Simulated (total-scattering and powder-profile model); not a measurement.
# Distances between atoms in Li₂MgGeO₄: the function G(r)

Li₂MgGeO₄ in the orthorhombic space group Pmn2₁, a = 6.286 Å, b = 5.465 Å and c = 4.979 Å (computed by DFT). G(r) = 4πr(ρ(r) − ρ₀) was simulated for neutrons from the atoms' positions and thermal motion, cut at Q = 40 Å⁻¹ as a measurement would be.

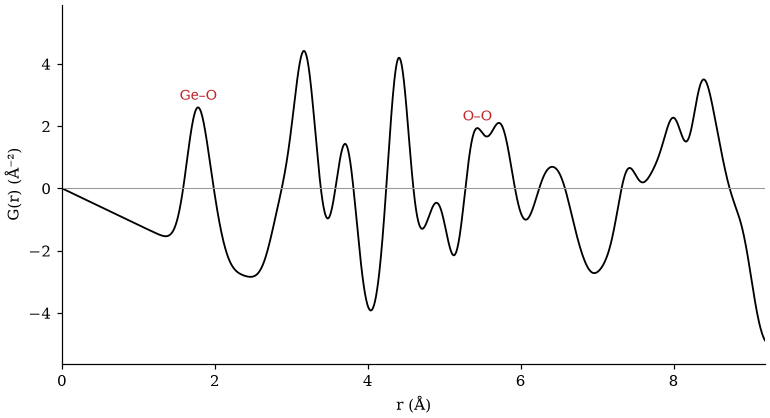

The first peak, at 1.78 Å, comes from Ge–O pairs: in the structure Ge has four O neighbours at 1.77 Å. Li–O pairs at 1.94 to 1.98 Å and Mg–O pairs at 1.97 Å lie under the same peak or beside it. Next come O–O pairs at 2.85 to 2.91 Å, Mg–O pairs at 3.02 Å and Li–O pairs at 3.02 Å. Li scatters neutrons with the opposite phase, so pairs of Li with Ge give minima instead of peaks. Below the first distance there are no pairs, so G(r) falls along −4πρ₀r, here with ρ₀ = 0.094 atoms/Å³.
